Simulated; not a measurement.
Run report: MgTi₁₆, geometry relaxation (part 1 of 2)

System: MgTi₁₆ (slab, 17 atoms in the cell).
Method: DFT LDA, scalar-relativistic, plane waves, PAW, PAW set soft_1, no spin polarisation.

The structure derives from an entry of the Crystallography Open Database. The input holds or restrains some coordinates. Forces given for the steps count only the free coordinates.

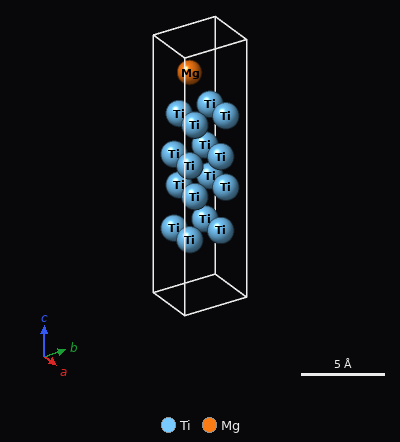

Figure 1. The structure as given in the input (spheres-only view of the cell of the calculation, with the vacuum cut short, seen slightly off an axis). An atom can appear more than once, as a periodic image.

## The input
```yaml
crystal:
  lattice:
    - [5.728231682, 0.0, 0.0]
    - [-2.864115841, 4.9607941554, 0.0]
    - [0.0, 0.0, 22.2412389664]
  atoms:
    - { symbol: Ti, position: [0.3333333333, 0.1666666667, 0.1798460961] }
    - { symbol: Ti, position: [0.3333333333, 0.6666666667, 0.1798460961] }
    - { symbol: Ti, position: [0.8333333333, 0.1666666667, 0.1798460961] }
    - { symbol: Ti, position: [0.8333333333, 0.6666666667, 0.1798460961] }
    - { symbol: Ti, position: [0.1666666667, 0.3333333333, 0.2818047811] }
    - { symbol: Ti, position: [0.1666666667, 0.8333333333, 0.2818047811] }
    - { symbol: Ti, position: [0.6666666667, 0.3333333333, 0.2818047811] }
    - { symbol: Ti, position: [0.6666666667, 0.8333333333, 0.2818047811] }
    - { symbol: Ti, position: [0.3333333333, 0.1666666667, 0.3878689228] }
    - { symbol: Ti, position: [0.3333333333, 0.6666666667, 0.3878689228] }
    - { symbol: Ti, position: [0.8333333333, 0.1666666667, 0.3878689228] }
    - { symbol: Ti, position: [0.8333333333, 0.6666666667, 0.3878689228] }
    - { symbol: Ti, position: [0.1666666667, 0.3333333333, 0.4829424738] }
    - { symbol: Ti, position: [0.1666666667, 0.8333333333, 0.4829424738] }
    - { symbol: Ti, position: [0.6666666667, 0.3333333333, 0.4829424738] }
    - { symbol: Ti, position: [0.6666666667, 0.8333333333, 0.4829424738] }
    - { symbol: Mg, position: [0.1666666667, 0.5, 0.5897631507] }
basis:
  ecutwfc: 420
kpoints:
  mp_grid: { grid: [6, 6, 1] }
hamiltonian:
  xc: lda
  pseudopotentials: { kind: paw, paw: { folder: soft_1 } }
scf:
  occupations: { method: gaussian, width: 0.1 }
output:
  forces: true
  eigenvalues: true
relax:
  adjacent_minimum: "off"
  f_tol: 0.025
  max_steps: 16
  constraints:
    - { sites: [0, 1, 2, 3, 4, 5, 6, 7, 8, 9, 10, 11, 12, 13, 14, 15] }
    - { sites: [16], fix: xy }
efield:
  axis: 3
  dipole_correction: true
  ramp_width: 0.04
```

Machine: 4 threads of Arm Neoverse N1, 98 GiB of memory available, shared host.

Run as:
```bash
dft run input.yaml --threads 4 --pin off --max-ram 12288MiB --backend cpu --events-out ev --progress --plain --runs-dir out
```

## The program's output
```
Warning: [file] the record states the generating functional pbe (its physics header spells it `PBE`), which answers neither for hamiltonian.xc's functional nor for the lda family's — results may be inconsistent (PPs are generated against a specific XC)
Warning: [file] the record states the generating functional pbe (its physics header spells it `PBE`), which answers neither for hamiltonian.xc's functional nor for the lda family's — results may be inconsistent (PPs are generated against a specific XC)
Engine: dft, aarch64-unknown-linux-gnu
Pseudopotentials: kind: paw
Pseudopotential: Ti, paw, valence charge 12, recommended cutoff 420 eV (normal), [file]
Pseudopotential: Mg, paw, valence charge 10, recommended cutoff 420 eV (normal), [file]
Functional definition: SPW92
  exchange = slater_x
  correlation = pw_c
Crystal: 17 atoms, lattice volume = 632.020 Å³
Basis set: ecut = 420 eV, 12387 PW (Γ)
Bands: 122, of which v1, the nominal top of the filled ones, is band 101 counted from 1 (100 counted from 0)
Symmetry: 1 space group operations
Space group: P1 (ITA 1), of the structure as read, at distance tolerance 8.6e-5 Å
k-points: 20 of 36 (time reversal used)
Non-local potential: Ti, projectors of the file, l = 0: 3, l = 1: 2, l = 2: 3, l = 3: 1
Non-local potential: Mg, projectors of the file, l = 0: 3, l = 1: 2, l = 2: 1
PAW form: soft (Blöchl's): semilocal exchange-correlation on the pseudo side does not see the compensation charge
PAW frozen core: Ti, regenerated for the run's functional, and the local potential with it (the file was generated under x = pbe(κ = 0.804, μ = 0.2195149727645171), c = pbe(β = 0.06672455060314922))
PAW frozen core: Mg, regenerated for the run's functional, and the local potential with it (the file was generated under x = pbe(κ = 0.804, μ = 0.2195149727645171), c = pbe(β = 0.06672455060314922))
PAW one-centre angular grid: Ti, 590 points (default); XC on 64 Gauss nodes
PAW one-centre angular grid: Mg, 110 points (default); XC on 64 Gauss nodes
Initial density: superposition of atomic densities (neutral atoms: chi_scale 0, normalization atom)
Initial wavefunctions: pseudopotential atomic-orbital guess
Functional: x = slater, c = lda
SCF iter   1: F=—  HF=-41117.113859 eV  |F-HF|=—  |Δ(HF+E_count)|=         —  Δρ=6.23e-2  dr2=3.47e2  ethr=3.10e-3  p=0.000 e·Å  D=4.74e-8 V/Å  ΔV_dip=-0.00 eV  dr2_dipole=9.05e-1  V_vac-E_F(+/−)=8.71/8.71 eV  ⟨swp⟩=10.4  Hψ=12689  notcnv=0
efield: sawtooth ramp at fractional position 0.8648 (placed from the atoms, in the widest stretch of the axis that holds none; the zero of the levels goes with the place), width 0.0400; the density the first Hamiltonian is built on has a dipole p = 0.000 e·Å; the dipole correction subtracts the counter field D = 4.74e-8 V/Å, which shifts the + side's vacuum level by -0.00 eV against the − side's; the planar-averaged density in the ramp window peaks in size at 5.6e-6 e/Å³
preconditioner: auto → LDOS  [metal: Δε(μ)=0.016 eV  Ē_g=2.773 eV  σ=0.100 eV  W_gap=0.09  n_scr=110 (ndim 8)  ℏωp=12.0 eV  f_vac=0.461  D(μ)=22.30/eV (n_scr^D=160)  β→1.0]
SCF iter   2: F=—  HF=-41123.960669 eV  |F-HF|=—  |Δ(HF+E_count)|=    6.85e0  Δρ=6.36e-2  dr2=8.73e2  ethr=3.10e-3  p=0.654 e·Å  D=1.87e-1 V/Å  ΔV_dip=-4.16 eV  dr2_dipole=2.30e2  V_vac-E_F(+/−)=-2.54/1.62 eV  ⟨swp⟩=21.1  Hψ=28008  notcnv=0  defer=154  recentre
SCF iter   3: F=—  HF=-41102.132554 eV  |F-HF|=—  |Δ(HF+E_count)|=    2.18e1  Δρ=2.74e-2  dr2=7.50e1  ethr=3.10e-3  p=0.125 e·Å  D=3.57e-2 V/Å  ΔV_dip=-0.79 eV  dr2_dipole=4.52e-1  V_vac-E_F(+/−)=6.15/6.90 eV  ⟨swp⟩=17.0  Hψ=16234  notcnv=0  defer=109
SCF iter   4: F=—  HF=-41099.081474 eV  |F-HF|=—  |Δ(HF+E_count)|=    3.05e0  Δρ=1.17e-2  dr2=5.28e0  ethr=3.10e-3  p=-0.422 e·Å  D=-1.21e-1 V/Å  ΔV_dip=2.69 eV  dr2_dipole=4.36e0  V_vac-E_F(+/−)=7.39/4.76 eV  ⟨swp⟩=7.8  Hψ=6039  notcnv=0  defer=119
SCF iter   5: F=—  HF=-41098.832682 eV  |F-HF|=—  |Δ(HF+E_count)|=   2.49e-1  Δρ=4.19e-3  dr2=1.16e0  ethr=2.62e-3  p=-0.312 e·Å  D=-8.93e-2 V/Å  ΔV_dip=1.99 eV  dr2_dipole=1.53e0  V_vac-E_F(+/−)=6.99/5.06 eV  ⟨swp⟩=3.1  Hψ=3179  notcnv=0  defer=120
SCF iter   6: F=—  HF=-41098.761587 eV  |F-HF|=—  |Δ(HF+E_count)|=   7.11e-2  Δρ=2.57e-3  dr2=1.10e0  ethr=5.76e-4  p=-0.234 e·Å  D=-6.70e-2 V/Å  ΔV_dip=1.49 eV  dr2_dipole=4.93e-1  V_vac-E_F(+/−)=6.53/5.10 eV  ⟨swp⟩=4.3  Hψ=3548  notcnv=0  defer=126
SCF iter   7: F=—  HF=-41098.631071 eV  |F-HF|=—  |Δ(HF+E_count)|=   1.31e-1  Δρ=1.49e-3  dr2=3.89e-1  ethr=5.47e-4  p=-0.131 e·Å  D=-3.76e-2 V/Å  ΔV_dip=0.84 eV  dr2_dipole=5.31e-1  V_vac-E_F(+/−)=5.68/4.89 eV  ⟨swp⟩=2.6  Hψ=2800  notcnv=0  defer=116
SCF iter   8: F=—  HF=-41098.542627 eV  |F-HF|=—  |Δ(HF+E_count)|=   8.84e-2  Δρ=1.02e-3  dr2=1.09e-1  ethr=1.93e-4  p=0.038 e·Å  D=1.09e-2 V/Å  ΔV_dip=-0.24 eV  dr2_dipole=1.77e-1  V_vac-E_F(+/−)=4.51/4.78 eV  ⟨swp⟩=2.9  Hψ=3180  notcnv=0  defer=112
SCF iter   9: F=—  HF=-41098.518890 eV  |F-HF|=—  |Δ(HF+E_count)|=   2.37e-2  Δρ=8.67e-4  dr2=2.14e-2  ethr=5.41e-5  p=0.186 e·Å  D=5.33e-2 V/Å  ΔV_dip=-1.19 eV  dr2_dipole=1.88e-2  V_vac-E_F(+/−)=3.54/4.73 eV  ⟨swp⟩=3.7  Hψ=3593  notcnv=0  defer=116
SCF iter  10: F=—  HF=-41098.518693 eV  |F-HF|=—  |Δ(HF+E_count)|=   1.97e-4  Δρ=2.16e-4  dr2=1.17e-3  ethr=1.06e-5  p=0.261 e·Å  D=7.48e-2 V/Å  ΔV_dip=-1.66 eV  dr2_dipole=3.49e-4  V_vac-E_F(+/−)=3.06/4.73 eV  ⟨swp⟩=2.5  Hψ=3277  notcnv=0  defer=113
SCF iter  11: F=—  HF=-41098.518851 eV  |F-HF|=—  |Δ(HF+E_count)|=   1.59e-4  Δρ=1.09e-4  dr2=1.57e-4  ethr=5.77e-7  p=0.258 e·Å  D=7.40e-2 V/Å  ΔV_dip=-1.65 eV  dr2_dipole=4.88e-5  V_vac-E_F(+/−)=3.08/4.73 eV  ⟨swp⟩=3.8  Hψ=4164  notcnv=0  defer=112
SCF iter  12: F=-41098.518839 eV  HF=-41098.518848 eV  |F-HF|=8.76e-6  |Δ(HF+E_count)|=   3.47e-6  Δρ=2.28e-5  dr2=1.10e-5  ethr=7.74e-9  p=0.258 e·Å  D=7.40e-2 V/Å  ΔV_dip=-1.65 eV  dr2_dipole=2.59e-7  V_vac-E_F(+/−)=3.08/4.72 eV  ⟨swp⟩=23.1  Hψ=18665  notcnv=0
WARN: efield: at this solve's end the planar-averaged density reaches 1.25e-5 e/Å³ inside the ramp window [0.8198, 0.9498] (bound 1e-5 e/Å³); the window's nearer edge stands 5.12 Å from this solve's nearest atom along the axis. Its work functions, free energy, forces, stress, dipole, levels and responses can be off, and this figure does not tell by how much. A short vacuum, a low `basis.ecutwfc` or `basis.ecutrho_ratio` and negative occupations (`scf.occupations.method`) can put density there. See the manual's quickstart, § The vacuum guard
SCF 1 converged in 12 iterations: F = -41098.518839 eV  dr2 = 1.10e-5
  greatest PAW one-centre occupation: 1.000 electrons in one spin orbital (limit 2), on the Mg atom at site 16 (counted from 0), in its partial waves of l = 1
relax step   1: F+E_penalty+E_count = -41098.51883924 eV  Δ(F+E_penalty+E_count) = +0.000e0 eV  max|allowed force component| = 1.940e-1 eV/Å  Δτ_max = 0.0000 Å  (12 SCF iters, dr2 threshold 1.56e-5 eV, accepted)
Initial density: handed on by an earlier stage of this run
Initial wavefunctions: those handed on with the density
iter 1 solved again at ethr=2.46e-5 eV; its pass at ethr=3.10e-3 eV (dr2=4.97e-2 eV) is discarded
SCF iter   1: F=—  HF=-41098.523160 eV  |F-HF|=—  |Δ(HF+E_count)|=         —  Δρ=8.41e-4  dr2=4.45e-2  ethr=2.46e-5  p=0.258 e·Å  D=7.40e-2 V/Å  ΔV_dip=-1.65 eV  dr2_dipole=1.80e-2  V_vac-E_F(+/−)=3.08/4.72 eV  ⟨swp⟩=1.8  Hψ=6027  notcnv=0  defer=83
efield: sawtooth ramp at fractional position 0.8648 (handed on by an earlier solve), width 0.0400; the density the first Hamiltonian is built on has a dipole p = 0.258 e·Å; the dipole correction subtracts the counter field D = 7.40e-2 V/Å, which shifts the + side's vacuum level by -1.65 eV against the − side's; the planar-averaged density in the ramp window peaks in size at 1.1e-5 e/Å³
preconditioner: auto → LDOS  [metal: Δε(μ)=0.005 eV  Ē_g=2.274 eV  σ=0.100 eV  W_gap=0.03  n_scr=110 (ndim 8)  ℏωp=12.0 eV  f_vac=0.473  D(μ)=28.37/eV (n_scr^D=266)  β→1.0]
SCF iter   2: F=—  HF=-41098.522363 eV  |F-HF|=—  |Δ(HF+E_count)|=   7.97e-4  Δρ=3.52e-4  dr2=1.85e-3  ethr=2.20e-5  p=0.258 e·Å  D=7.39e-2 V/Å  ΔV_dip=-1.64 eV  dr2_dipole=2.13e-5  V_vac-E_F(+/−)=3.08/4.72 eV  ⟨swp⟩=1.8  Hψ=2455  notcnv=0  defer=83
SCF iter   3: F=—  HF=-41098.522478 eV  |F-HF|=—  |Δ(HF+E_count)|=   1.16e-4  Δρ=1.61e-4  dr2=4.38e-4  ethr=9.15e-7  p=0.260 e·Å  D=7.44e-2 V/Å  ΔV_dip=-1.65 eV  dr2_dipole=3.46e-5  V_vac-E_F(+/−)=3.07/4.72 eV  ⟨swp⟩=2.9  Hψ=3405  notcnv=0  defer=83
SCF iter   4: F=—  HF=-41098.522446 eV  |F-HF|=—  |Δ(HF+E_count)|=   3.24e-5  Δρ=2.69e-5  dr2=1.88e-5  ethr=2.17e-7  p=0.260 e·Å  D=7.43e-2 V/Å  ΔV_dip=-1.65 eV  dr2_dipole=4.96e-6  V_vac-E_F(+/−)=3.07/4.72 eV  ⟨swp⟩=2.0  Hψ=3018  notcnv=0  defer=83
SCF iter   5: F=-41098.522443 eV  HF=-41098.522445 eV  |F-HF|=1.98e-6  |Δ(HF+E_count)|=   7.24e-7  Δρ=1.20e-5  dr2=2.26e-6  ethr=1.17e-9  p=0.260 e·Å  D=7.43e-2 V/Å  ΔV_dip=-1.65 eV  dr2_dipole=4.05e-7  V_vac-E_F(+/−)=3.07/4.72 eV  ⟨swp⟩=12.7  Hψ=11202  notcnv=0
WARN: efield: at this solve's end the planar-averaged density reaches 1.14e-5 e/Å³ inside the ramp window [0.8198, 0.9498] (bound 1e-5 e/Å³); the window's nearer edge stands 5.08 Å from this solve's nearest atom along the axis. Its work functions, free energy, forces, stress, dipole, levels and responses can be off, and this figure does not tell by how much. A short vacuum, a low `basis.ecutwfc` or `basis.ecutrho_ratio` and negative occupations (`scf.occupations.method`) can put density there. See the manual's quickstart, § The vacuum guard
SCF 2 converged in 5 iterations: F = -41098.522443 eV  dr2 = 2.26e-6
  greatest PAW one-centre occupation: 1.000 electrons in one spin orbital (limit 2), on the Mg atom at site 16 (counted from 0), in its partial waves of l = 0
relax step   2: F+E_penalty+E_count = -41098.52244339 eV  Δ(F+E_penalty+E_count) = -3.604e-3 eV  max|allowed force component| = 3.016e-2 eV/Å  Δτ_max = 0.0326 Å  (5 SCF iters, dr2 threshold 2.35e-6 eV, accepted)
SCF iter   1: F=—  HF=-41098.522379 eV  |F-HF|=—  |Δ(HF+E_count)|=         —  Δρ=1.58e-4  dr2=1.54e-3  ethr=7.46e-6  p=0.260 e·Å  D=7.43e-2 V/Å  ΔV_dip=-1.65 eV  dr2_dipole=6.24e-4  V_vac-E_F(+/−)=3.07/4.72 eV  ⟨swp⟩=2.0  Hψ=3393  notcnv=0  defer=18
efield: sawtooth ramp at fractional position 0.8648 (handed on by an earlier solve), width 0.0400; the density the first Hamiltonian is built on has a dipole p = 0.260 e·Å; the dipole correction subtracts the counter field D = 7.43e-2 V/Å, which shifts the + side's vacuum level by -1.65 eV against the − side's; the planar-averaged density in the ramp window peaks in size at 1.1e-5 e/Å³
preconditioner: auto → LDOS  [metal: Δε(μ)=0.005 eV  Ē_g=2.273 eV  σ=0.100 eV  W_gap=0.03  n_scr=110 (ndim 8)  ℏωp=12.0 eV  f_vac=0.473  D(μ)=28.32/eV (n_scr^D=266)  β→1.0]
SCF iter   2: F=—  HF=-41098.522339 eV  |F-HF|=—  |Δ(HF+E_count)|=   4.00e-5  Δρ=6.58e-5  dr2=6.66e-5  ethr=7.64e-7  p=0.260 e·Å  D=7.43e-2 V/Å  ΔV_dip=-1.65 eV  dr2_dipole=4.52e-7  V_vac-E_F(+/−)=3.07/4.72 eV  ⟨swp⟩=1.4  Hψ=2827  notcnv=0  defer=18
SCF iter   3: F=—  HF=-41098.522539 eV  |F-HF|=—  |Δ(HF+E_count)|=   2.00e-4  Δρ=2.89e-5  dr2=1.41e-5  ethr=3.30e-8  p=0.260 e·Å  D=7.44e-2 V/Å  ΔV_dip=-1.66 eV  dr2_dipole=1.18e-6  V_vac-E_F(+/−)=3.07/4.72 eV  ⟨swp⟩=2.9  Hψ=3714  notcnv=0  defer=18
SCF iter   4: F=—  HF=-41098.522538 eV  |F-HF|=—  |Δ(HF+E_count)|=   1.12e-6  Δρ=5.35e-6  dr2=6.60e-7  ethr=6.99e-9  p=0.260 e·Å  D=7.44e-2 V/Å  ΔV_dip=-1.66 eV  dr2_dipole=1.86e-7  V_vac-E_F(+/−)=3.07/4.72 eV  ⟨swp⟩=2.0  Hψ=3313  notcnv=0  defer=18
SCF iter   5: F=-41098.522537 eV  HF=-41098.522538 eV  |F-HF|=4.67e-8  |Δ(HF+E_count)|=   8.76e-9  Δρ=2.16e-6  dr2=6.17e-8  ethr=4.95e-11  p=0.260 e·Å  D=7.44e-2 V/Å  ΔV_dip=-1.66 eV  dr2_dipole=1.62e-8  V_vac-E_F(+/−)=3.07/4.72 eV  ⟨swp⟩=10.3  Hψ=10532  notcnv=0
WARN: efield: at this solve's end the planar-averaged density reaches 1.12e-5 e/Å³ inside the ramp window [0.8198, 0.9498] (bound 1e-5 e/Å³); the window's nearer edge stands 5.08 Å from this solve's nearest atom along the axis. Its work functions, free energy, forces, stress, dipole, levels and responses can be off, and this figure does not tell by how much. A short vacuum, a low `basis.ecutwfc` or `basis.ecutrho_ratio` and negative occupations (`scf.occupations.method`) can put density there. See the manual's quickstart, § The vacuum guard
SCF 3 converged in 5 iterations: F = -41098.522537 eV  dr2 = 6.17e-8
relax step   3: F+E_penalty+E_count = -41098.52253748 eV  Δ(F+E_penalty+E_count) = -9.409e-5 eV  max|allowed force component| = 1.163e-3 eV/Å  Δτ_max = 0.0060 Å  (5 SCF iters, accepted)
```

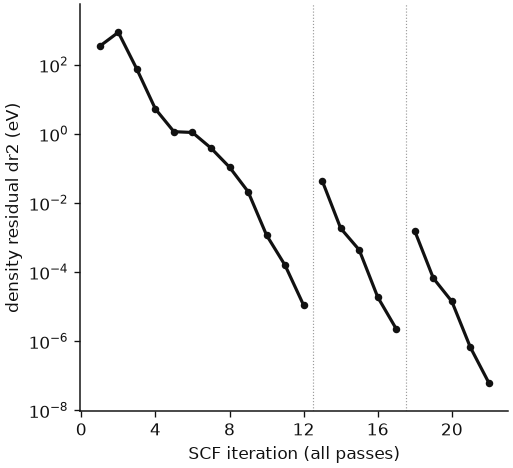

Figure 2. Convergence of the self-consistent field: density residual dr2 against the SCF iteration. The dotted lines part the SCF passes of the relaxation: geometry steps, rejected trials and re-solves on a re-selected basis. The passes take 12, 5 and 5 iterations.

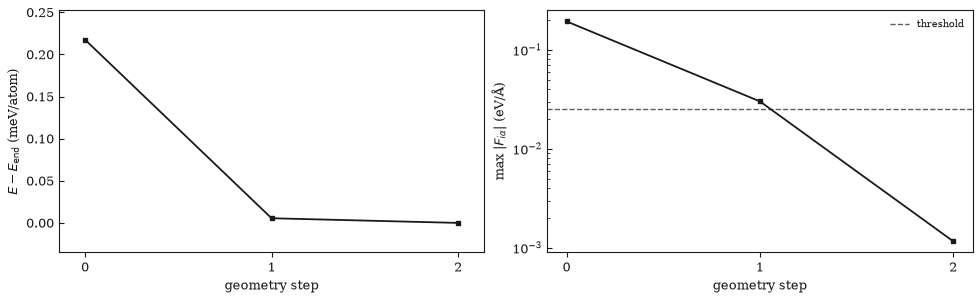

Figure 3. Progress of the restrained relaxation, step by step (the first geometry is step 0 here and step 1 in the log).

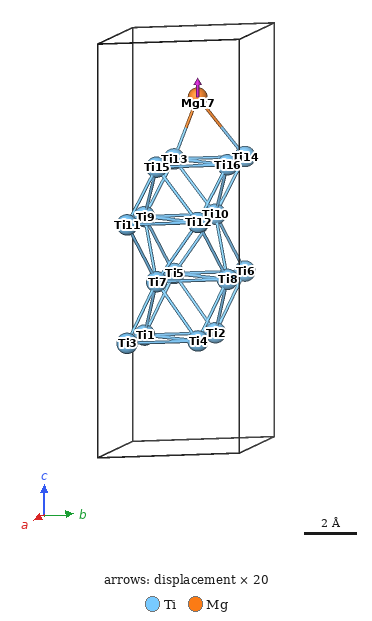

Figure 4. The starting structure with the displacements as pink arrows, magnified 20 times (ball-and-stick view of the cell of the calculation, with the vacuum cut short, seen slightly off an axis). The largest move is that of Mg17, 0.039 Å. Ti stays in place. The cell doesn't change. Distances before and after: Ti13–Mg17 2.560 → 2.596 Å, Ti14–Mg17 3.048 → 3.078 Å. After 2 geometry steps the energy has fallen by 0.2 meV per atom. The largest force component goes from 0.19 to 0.0012 eV/Å. (Atoms are counted from 1 in the order of the input.)

```
SCF converged after 5 iterations
Free energy (F): -41098.522537 eV
Harris-Foulkes:  -41098.522538 eV  (|F-HF|=4.67e-8)
Internal energy: -41098.381012 eV  (E = F + TS)
E sigma→0 (E₀):  -41098.451775 eV
Entropy (-TS):   -0.141525 eV (-8.325 meV/atom)
Fermi energy:    3.935130 eV
Dipole field:    D = 0.074514 V/Å  (p = 0.260261 e·Å, saw-weighted, corrected)
Work function:   Φ+ = 3.0668 eV   Φ− = 4.7240 eV
Levels:          The Fermi level and band energies are counted from a zero that moves with the ramp; work functions are not
Vacuum region:   at the solve's end the planar-averaged density reaches 1.12e-5 e/Å³ inside the ramp window [0.8198, 0.9498] (bound 1e-5 e/Å³)
--- Per-component energies (eV) ---
  E_band       = -4645.757598
  E_kinetic    = 4583.617640
  E_local      = -171402.145444  (includes V_loc(G=0)·N_el)
  E_nonlocal   = 1241.640421
  E_hartree    = 83061.977448
  E_xc         = -1863.737642
  E_vxc        = -2348.776851  (∫ρ·V_xc dr)
  E_paw        = -16189.527252  (= ΣΔE_a)
  E_vpaw       = -2857.032818  (= ΣTr[D̂ρ^β])
  E_aug_tail   = -0.001416  (compensation charges beyond the density's cutoff)
  E_efield     = 0.009697  (sawtooth field / dipole correction)
  E_vefield    = 13.041369  (∫n·V_field dr)
  E_ewald      = 59464.419844
  E_core_change = 5.365690  (= ΣΔE_core)
  E_smearing   = -0.141525  (= −TS)
  E_closure    = 0.000000  (closes the sum)
  Σ components = -41098.522537   (vs F -41098.522537, Δ=0.00e0)
```

Timing: the LDA relaxation behind this (17 atoms in its input) needed 5 min of wall time on 4 threads of Arm Neoverse N1. The machine was shared, and the program was a development build.
